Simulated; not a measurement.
**Al3Co2Ru: geometry relaxation (part 1 of 2)**

- system: Al3Co2Ru (P-3m1, 6 atoms in the cell)
- method: DFT, PBE, plane waves, PAW, no spin polarisation

The structure was made by a generator, so it may or may not be a known phase. Figures and captions count atoms from 1; the log counts them from 0 in places.

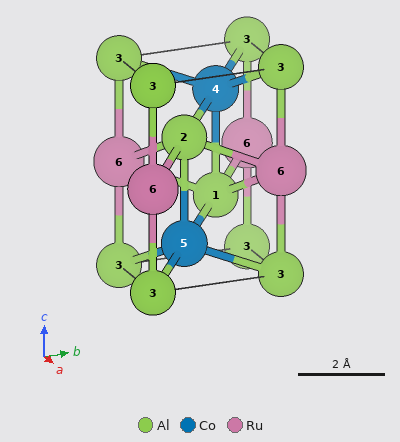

*The starting structure (ball-and-stick view of the cell of the calculation, seen slightly off an axis; atoms are numbered from 1 in the order of the input).*

## The input
```yaml
crystal:
  lattice:
    - [3.9819162527, 0.0, 0.0]
    - [-1.9909581263, 3.4484406305, 0.0]
    - [0.0, 0.0, 4.892022305]
  atoms:
    - { symbol: Al, position: [0.3333333333, 0.6666666667, 0.3245365021] }
    - { symbol: Al, position: [0.6666666667, 0.3333333333, 0.6754634979] }
    - { symbol: Al, position: [0.0, 0.0, 0.0] }
    - { symbol: Co, position: [0.3333333333, 0.6666666667, 0.8367767488] }
    - { symbol: Co, position: [0.6666666667, 0.3333333333, 0.1632232512] }
    - { symbol: Ru, position: [0.0, 0.0, 0.5] }
basis:
  ecutwfc: 420
kpoints:
  mp_grid: { grid: [12, 12, 8] }
hamiltonian:
  xc: pbe
scf:
  occupations: { method: gaussian, width: 0.1 }
  lower_state_search: "off"
output:
  forces: true
  eigenvalues: true
  stress: true
relax:
  adjacent_minimum: "off"
  f_tol: 0.01
  max_steps: 30
  cell: { stress_tol: 0.1, fix: [volume] }
```

Hardware: 1 thread of Intel Xeon @ 2.70GHz, 189 GiB of memory available, shared host.

Run as:
```bash
dft run input.yaml --threads 1 --pin off --max-ram 2560MiB --backend cpu --events-out ev --progress --plain --runs-dir out
```

## Output
```
Engine: dft, x86_64-unknown-linux-gnu
Pseudopotentials: kind: paw
Pseudopotential: Al, paw, valence charge 3, recommended cutoff 420 eV (normal), Al.paw
Pseudopotential: Co, paw, valence charge 17, recommended cutoff 420 eV (normal), Co.paw
Pseudopotential: Ru, paw, valence charge 16, recommended cutoff 420 eV (normal), Ru.paw
Functional definition: PBE
  parameter kappa = 0.804
  parameter beta = 0.06672455060314922
  exchange = pbe_x(kappa = kappa, mu = beta*pi^2/3)
  correlation = pbe_c(beta = beta)
Crystal: 6 atoms, lattice volume = 67.174 Å³
Basis set: ecut = 420 eV, 1337 PW (Γ), exchange–correlation on 54×54×72 points (8 copies of the dense FFT grid, shifted against one another)
Bands: 36, of which v1, the nominal top of the filled ones, is band 30 counted from 1 (29 counted from 0)
Symmetry: 12 space group operations
Space group: P-3m1 (ITA 164), of the structure as read, at distance tolerance 4.1e-5 Å
k-points: 131 of 1152
Non-local potential: Al, projectors of the file, l = 0: 2, l = 1: 2, l = 2: 1
Non-local potential: Co, projectors of the file, l = 0: 3, l = 1: 2, l = 2: 3, l = 3: 1
Non-local potential: Ru, projectors of the file, l = 0: 3, l = 1: 2, l = 2: 2, l = 3: 1
PAW form: soft (Blöchl's): semilocal exchange-correlation on the pseudo side does not see the compensation charge
PAW one-centre angular grid: Al, 110 points (default); XC on 64 Gauss nodes
PAW one-centre angular grid: Co, 590 points (default); XC on 64 Gauss nodes
PAW one-centre angular grid: Ru, 590 points (default); XC on 64 Gauss nodes
Initial density: superposition of atomic densities (neutral atoms: chi_scale 0, normalization atom), corrected by the library's trained network
Initial wavefunctions: pseudopotential atomic-orbital guess
Functional: x = pbe(κ = 0.804, μ = 0.2195149727645171), c = pbe(β = 0.06672455060314922)
SCF iter   1: F=—  HF=-17746.838001 eV  |F-HF|=—  |Δ(HF+E_count)|=         —  Δρ=6.66e-3  dr2=1.89e-2  ethr=1.77e-3  ⟨swp⟩=6.6  Hψ=19708  notcnv=0
preconditioner: auto → Kerker (q_TF=auto, 2.670 Å⁻¹)  [metal: Δε(μ)=0.028 eV  Ē_g=6.483 eV  σ=0.100 eV  W_gap=0.16  n_scr=22 (ndim 8)  ℏωp=26.8 eV  f_vac=0.000  D(μ)=1.52/eV (n_scr^D=8)]
SCF iter   2: F=—  HF=-17746.834168 eV  |F-HF|=—  |Δ(HF+E_count)|=   3.83e-3  Δρ=2.69e-3  dr2=3.52e-3  ethr=3.20e-5  ⟨swp⟩=1.5  Hψ=6086  notcnv=0
SCF iter   3: F=—  HF=-17746.833440 eV  |F-HF|=—  |Δ(HF+E_count)|=   7.28e-4  Δρ=4.22e-4  dr2=7.29e-5  ethr=5.97e-6  ⟨swp⟩=2.3  Hψ=7431  notcnv=0
SCF iter   4: F=—  HF=-17746.833297 eV  |F-HF|=—  |Δ(HF+E_count)|=   1.43e-4  Δρ=1.32e-4  dr2=1.57e-5  ethr=1.24e-7  ⟨swp⟩=2.0  Hψ=8071  notcnv=0
SCF iter   5: F=—  HF=-17746.833293 eV  |F-HF|=—  |Δ(HF+E_count)|=   3.75e-6  Δρ=1.03e-4  dr2=4.80e-6  ethr=2.67e-8  ⟨swp⟩=2.0  Hψ=6747  notcnv=0
SCF iter   6: F=—  HF=-17746.833292 eV  |F-HF|=—  |Δ(HF+E_count)|=   8.02e-7  Δρ=2.08e-5  dr2=2.37e-7  ethr=8.14e-9  ⟨swp⟩=2.0  Hψ=5923  notcnv=0
SCF iter   7: F=-17746.833292 eV  HF=-17746.833292 eV  |F-HF|=2.94e-8  |Δ(HF+E_count)|=   4.01e-8  Δρ=8.04e-6  dr2=3.58e-8  ethr=1.69e-10  ⟨swp⟩=8.1  Hψ=19735  notcnv=0
SCF 1 converged in 7 iterations: F = -17746.833292 eV  dr2 = 3.58e-8
  greatest PAW one-centre occupation: 1.000 electrons in one spin orbital (limit 2), on the Co atom at site 4 (counted from 0), in its partial waves of l = 1
relax step   1: F+E_penalty+E_count = -17746.83329215 eV  Δ(F+E_penalty+E_count) = +0.000e0 eV  max|allowed force component| = 2.476e-2 eV/Å  Δτ_max = 0.0000 Å  P = +21.533 GPa  Ω = 67.174 Å³  fix = [volume]  reactions: volume +21.533 GPa  (7 SCF iters, dr2 threshold 1.00e-7 eV, accepted)
Initial density: handed on by an earlier stage of this run
Initial wavefunctions: those handed on with the density
iter 1 solved again at ethr=4.42e-8 eV; its pass at ethr=3.10e-3 eV (dr2=2.61e-5 eV) is discarded
SCF iter   1: F=—  HF=-17746.833474 eV  |F-HF|=—  |Δ(HF+E_count)|=         —  Δρ=1.21e-4  dr2=2.54e-5  ethr=4.42e-8  ⟨swp⟩=1.1  Hψ=16992  notcnv=0
preconditioner: auto → Kerker (q_TF=auto, 2.670 Å⁻¹)  [metal: Δε(μ)=0.016 eV  Ē_g=6.486 eV  σ=0.100 eV  W_gap=0.09  n_scr=22 (ndim 8)  ℏωp=26.8 eV  f_vac=0.000  D(μ)=1.50/eV (n_scr^D=8)]
SCF iter   2: F=—  HF=-17746.833331 eV  |F-HF|=—  |Δ(HF+E_count)|=   1.44e-4  Δρ=6.77e-5  dr2=1.03e-5  ethr=4.30e-8  ⟨swp⟩=1.0  Hψ=4716  notcnv=0
SCF iter   3: F=—  HF=-17746.833329 eV  |F-HF|=—  |Δ(HF+E_count)|=   1.85e-6  Δρ=1.45e-5  dr2=2.43e-7  ethr=1.75e-8  ⟨swp⟩=2.3  Hψ=6369  notcnv=0
iter 4 did not close the SCF: its close was put off for the readings that it lacked (scf_convergence_deferred on its scf_iter line)
SCF iter   4: F=-17746.833329 eV  HF=-17746.833329 eV  |F-HF|=2.12e-8  |Δ(HF+E_count)|=   3.56e-8  Δρ=7.80e-6  dr2=2.57e-8  ethr=4.12e-10  ⟨swp⟩=2.1  Hψ=6675  notcnv=0
iter 5 did not close the SCF: its close was put off for the readings that it lacked (scf_convergence_deferred on its scf_iter line)
SCF iter   5: F=-17746.833329 eV  HF=-17746.833329 eV  |F-HF|=1.15e-9  |Δ(HF+E_count)|=   4.66e-9  Δρ=1.34e-6  dr2=1.43e-9  ethr=4.36e-11  ⟨swp⟩=2.3  Hψ=6861  notcnv=0
SCF iter   6: F=-17746.833329 eV  HF=-17746.833329 eV  |F-HF|=5.82e-11  |Δ(HF+E_count)|=  3.82e-10  Δρ=2.95e-7  dr2=7.90e-11  ethr=2.42e-12  ⟨swp⟩=2.0  Hψ=14541  notcnv=0
SCF 2 converged in 6 iterations: F = -17746.833329 eV  dr2 = 7.90e-11
relax step   2: F+E_penalty+E_count = -17746.83332866 eV  Δ(F+E_penalty+E_count) = -3.651e-5 eV  max|allowed force component| = 1.367e-2 eV/Å  Δτ_max = 0.0008 Å  P = +21.530 GPa  Ω = 67.174 Å³  energy of the carried Pulay correction = +1.552e-17 eV  fix = [volume]  reactions: volume +21.530 GPa  (6 SCF iters, dr2 threshold 3.83e-8 eV, accepted)
iter 1 solved again at ethr=6.06e-8 eV; its pass at ethr=3.10e-3 eV (dr2=3.57e-5 eV) is discarded
SCF iter   1: F=—  HF=-17746.833492 eV  |F-HF|=—  |Δ(HF+E_count)|=         —  Δρ=1.48e-4  dr2=3.49e-5  ethr=6.06e-8  ⟨swp⟩=1.1  Hψ=16980  notcnv=0
preconditioner: auto → Kerker (q_TF=auto, 2.670 Å⁻¹)  [metal: Δε(μ)=0.015 eV  Ē_g=6.486 eV  σ=0.100 eV  W_gap=0.09  n_scr=22 (ndim 8)  ℏωp=26.8 eV  f_vac=0.000  D(μ)=1.50/eV (n_scr^D=8)]
SCF iter   2: F=—  HF=-17746.833350 eV  |F-HF|=—  |Δ(HF+E_count)|=   1.42e-4  Δρ=7.96e-5  dr2=1.35e-5  ethr=5.91e-8  ⟨swp⟩=1.0  Hψ=4716  notcnv=0
SCF iter   3: F=—  HF=-17746.833348 eV  |F-HF|=—  |Δ(HF+E_count)|=   1.87e-6  Δρ=1.72e-5  dr2=3.87e-7  ethr=2.29e-8  ⟨swp⟩=2.4  Hψ=6713  notcnv=0
SCF iter   4: F=—  HF=-17746.833345 eV  |F-HF|=—  |Δ(HF+E_count)|=   2.90e-6  Δρ=9.44e-6  dr2=3.89e-8  ethr=6.55e-10  ⟨swp⟩=2.1  Hψ=6572  notcnv=0
iter 5 did not close the SCF: its close was put off for the readings that it lacked (scf_convergence_deferred on its scf_iter line)
SCF iter   5: F=-17746.833345 eV  HF=-17746.833345 eV  |F-HF|=1.48e-9  |Δ(HF+E_count)|=   6.66e-9  Δρ=1.64e-6  dr2=1.91e-9  ethr=6.59e-11  ⟨swp⟩=2.3  Hψ=6814  notcnv=0
SCF iter   6: F=-17746.833345 eV  HF=-17746.833345 eV  |F-HF|=9.46e-11  |Δ(HF+E_count)|=  4.18e-10  Δρ=4.13e-7  dr2=1.45e-10  ethr=3.23e-12  ⟨swp⟩=2.0  Hψ=14805  notcnv=0
SCF 3 converged in 6 iterations: F = -17746.833345 eV  dr2 = 1.45e-10
relax step   3: F+E_penalty+E_count = -17746.83334488 eV  Δ(F+E_penalty+E_count) = -1.623e-5 eV  max|allowed force component| = 8.679e-5 eV/Å  Δτ_max = 0.0011 Å  P = +21.526 GPa  Ω = 67.174 Å³  energy of the carried Pulay correction = +1.552e-17 eV  fix = [volume]  reactions: volume +21.526 GPa  (6 SCF iters, dr2 threshold 1.17e-8 eV, accepted)
Initial wavefunctions: pseudopotential atomic-orbital guess (no wavefunctions were taken with the density)
iter 1 solved again at ethr=5.61e-7 eV; its pass at ethr=3.10e-3 eV (dr2=3.31e-4 eV) is discarded
SCF iter   1: F=—  HF=-17746.833490 eV  |F-HF|=—  |Δ(HF+E_count)|=         —  Δρ=4.07e-6  dr2=8.70e-9  ethr=5.61e-7  ⟨swp⟩=3.0  Hψ=30050  notcnv=0
eigensolver tolerance schedule: the retry pair's looser diagonalisation over-reported the residual by 38055.37 of it (diagonalisation noise at an unbounded share of the residual, at the tolerance the schedule requests for it); recorded, not acted on — ethr = c·dr2/N_el stays at c = 1.0e-1
SCF iter   2: F=—  HF=-17746.833344 eV  |F-HF|=—  |Δ(HF+E_count)|=   1.45e-4  Δρ=1.91e-6  dr2=1.54e-9  ethr=1.47e-11  ⟨swp⟩=3.7  Hψ=12449  notcnv=0
SCF iter   3: F=—  HF=-17746.833344 eV  |F-HF|=—  |Δ(HF+E_count)|=  3.64e-12  Δρ=1.13e-6  dr2=5.62e-10  ethr=2.61e-12  ⟨swp⟩=1.0  Hψ=4717  notcnv=0
iter 4 did not close the SCF: its close was put off for the readings that it lacked (scf_convergence_deferred on its scf_iter line)
SCF iter   4: F=-17746.833344 eV  HF=-17746.833344 eV  |F-HF|=2.91e-11  |Δ(HF+E_count)|=  4.00e-11  Δρ=3.86e-7  dr2=8.35e-11  ethr=1.00e-12  ⟨swp⟩=1.3  Hψ=5091  notcnv=0
iter 5 did not close the SCF: its close was put off for the readings that it lacked (scf_convergence_deferred on its scf_iter line)
SCF iter   5: F=-17746.833344 eV  HF=-17746.833344 eV  |F-HF|=0.00e0  |Δ(HF+E_count)|=  3.64e-12  Δρ=8.90e-8  dr2=6.49e-12  ethr=1.00e-12  ⟨swp⟩=1.0  Hψ=4716  notcnv=0
iter 6 did not close the SCF: its close was put off for the readings that it lacked (scf_convergence_deferred on its scf_iter line)
SCF iter   6: F=-17746.833344 eV  HF=-17746.833344 eV  |F-HF|=7.28e-12  |Δ(HF+E_count)|=  3.64e-12  Δρ=2.34e-8  dr2=2.43e-13  ethr=1.00e-12  ⟨swp⟩=1.0  Hψ=4716  notcnv=0
iter 7 did not close the SCF: its close was put off for the readings that it lacked (scf_convergence_deferred on its scf_iter line)
SCF iter   7: F=-17746.833344 eV  HF=-17746.833344 eV  |F-HF|=7.28e-12  |Δ(HF+E_count)|=    0.00e0  Δρ=2.88e-9  dr2=3.06e-15  ethr=1.00e-12  ⟨swp⟩=1.0  Hψ=4716  notcnv=0
SCF iter   8: F=-17746.833344 eV  HF=-17746.833344 eV  |F-HF|=7.28e-12  |Δ(HF+E_count)|=    0.00e0  Δρ=4.50e-9  dr2=1.07e-14  ethr=1.00e-12  ⟨swp⟩=1.2  Hψ=10065  notcnv=0
SCF 4 converged in 8 iterations: F = -17746.833344 eV  dr2 = 1.07e-14
relax step   4: F+E_penalty+E_count = -17746.83334417 eV  Δ(F+E_penalty+E_count) = +7.157e-7 eV  max|allowed force component| = 8.227e-5 eV/Å  Δτ_max = 0.0000 Å  P = +21.526 GPa  Ω = 67.174 Å³  fix = [volume]  reactions: volume +21.526 GPa  stress off target by 3.05e-4 GPa on what of the cell is left free  SCF on the basis re-selected at this cell (its energy is not comparable with the rows above)  (8 SCF iters)
```

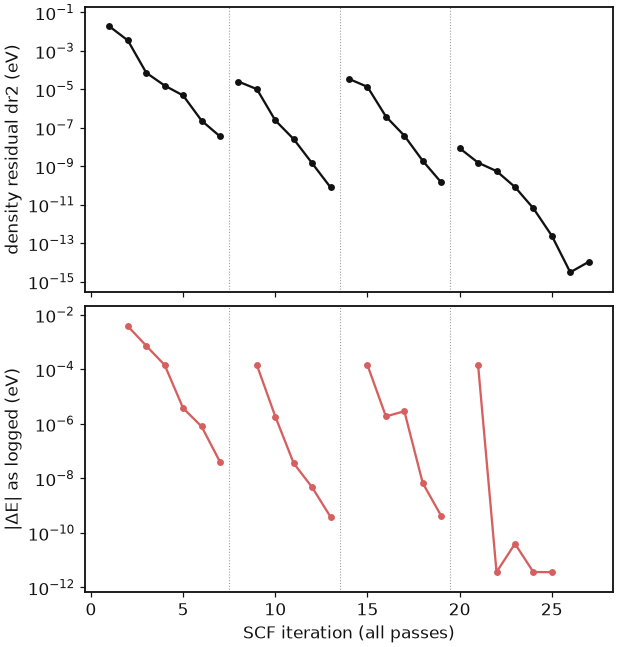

*Convergence of the self-consistent field: density residual dr2 and size of the energy change against the SCF iteration. The dotted lines part the SCF passes of the relaxation: geometry steps, rejected trials and re-solves on a re-selected basis.*

The passes take 7, 6, 6 and 8 iterations.

Timing: the run behind this (6 atoms in its input) took 64 s (wall time) on one thread of Intel Xeon at 2.7 GHz. The machine was shared with other jobs. The program was a development build.
